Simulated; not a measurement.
# Mo3WSe8: further runs on a relaxed guess

This session takes a relaxed cell of Mo3WSe8 and sets out to get its elastic tensor and locate the band edges and the effective masses.

Computed with an electronic-structure code (DFT PBE, scalar-relativistic, plane waves, PAW, unless a step's input says otherwise).

### 1 The structure to begin with

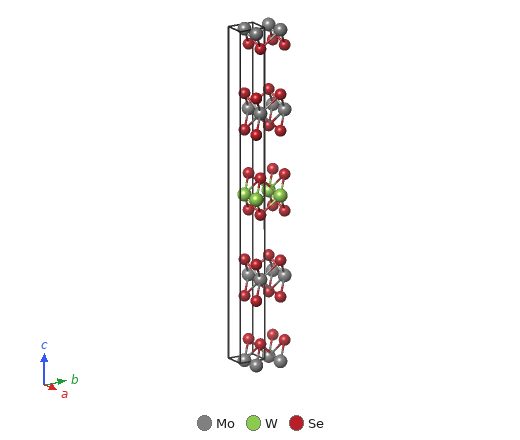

The starting structure, seen slightly off an axis (molybdenum grey, tungsten green, selenium red). 2×2×1 cells are drawn. Atoms on the faces are drawn again on the opposite ones.

Structure file:

```
CELL_PARAMETERS angstrom
3.32070 0.00000 0.00000
-1.66035 2.87581 0.00000
0.00000 0.00000 30.33386
ATOMIC_POSITIONS crystal
Mo 0.66667 0.33333 0.00000
Mo 0.33333 0.66667 0.75045
Mo 0.33333 0.66667 0.24955
W 0.66667 0.33333 0.50000
Se 0.33333 0.66667 0.05501
Se 0.33333 0.66667 0.55532
Se 0.66667 0.33333 0.80547
Se 0.66667 0.33333 0.30456
Se 0.33333 0.66667 0.94499
Se 0.33333 0.66667 0.44468
Se 0.66667 0.33333 0.69544
Se 0.66667 0.33333 0.19453
```

It is the end of an earlier relaxation with the same method, from a generated guess; it is a trial structure. At a tolerance of 0.02 Å it has space group P-6m2 (No. 187); it has 24.14 Å³/atom, an uncorrected energy of -0.65 eV/atom over the elements and, on its mesh, gap 1.22 eV.

### 2 Strained cells: the elastic tensor

File input.yaml:

```yaml
crystal:
  lattice:
    - [3.3206259479, 0.0, 0.0]
    - [-1.660312974, 2.8757464274, 0.0]
    - [0.0, 0.0, 30.3335530354]
  atoms:
    - { symbol: Mo, position: [0.6666666667, 0.3333333333, 0.0] }
    - { symbol: Mo, position: [0.3333333333, 0.6666666667, 0.7504573863] }
    - { symbol: Mo, position: [0.3333333333, 0.6666666667, 0.2495426137] }
    - { symbol: W, position: [0.6666666667, 0.3333333333, 0.5] }
    - { symbol: Se, position: [0.3333333333, 0.6666666667, 0.0550161961] }
    - { symbol: Se, position: [0.3333333333, 0.6666666667, 0.5553281107] }
    - { symbol: Se, position: [0.6666666667, 0.3333333333, 0.8054736047] }
    - { symbol: Se, position: [0.6666666667, 0.3333333333, 0.3045582777] }
    - { symbol: Se, position: [0.3333333333, 0.6666666667, 0.9449838039] }
    - { symbol: Se, position: [0.3333333333, 0.6666666667, 0.4446718893] }
    - { symbol: Se, position: [0.6666666667, 0.3333333333, 0.6954417223] }
    - { symbol: Se, position: [0.6666666667, 0.3333333333, 0.1945263953] }
basis:
  ecutwfc: 420
kpoints:
  mp_grid: { grid: [12, 12, 1] }
hamiltonian:
  xc: pbe
scf:
  occupations: { method: fixed }
output:
  forces: true
  stress: true
  eigenvalues: true
  polarization: {}
elastic:
  mode: relaxed_ion
  stencil: two_point
```

Command:

```console
> dft run input.yaml --threads 4 --pin off --max-ram 8192MiB --backend cpu --events-out ev --progress --plain --runs-dir out
```

Standard output:

```text
Error: inconsistent input (output.polarization.axes, kpoints.mp_grid): the SCF mesh [12, 12, 1] has one point along b3, and a string of one point is the single-point formula of a large cell, not a Berry phase — drop the axis, sample it with more points, or give output.polarization.string_points
```

It took 0.05 s on 4 threads of Arm Neoverse V2, shared host; peak memory 0.084 GiB.

The input was turned down before any cycle.

(Continued in part 2 of 3.)
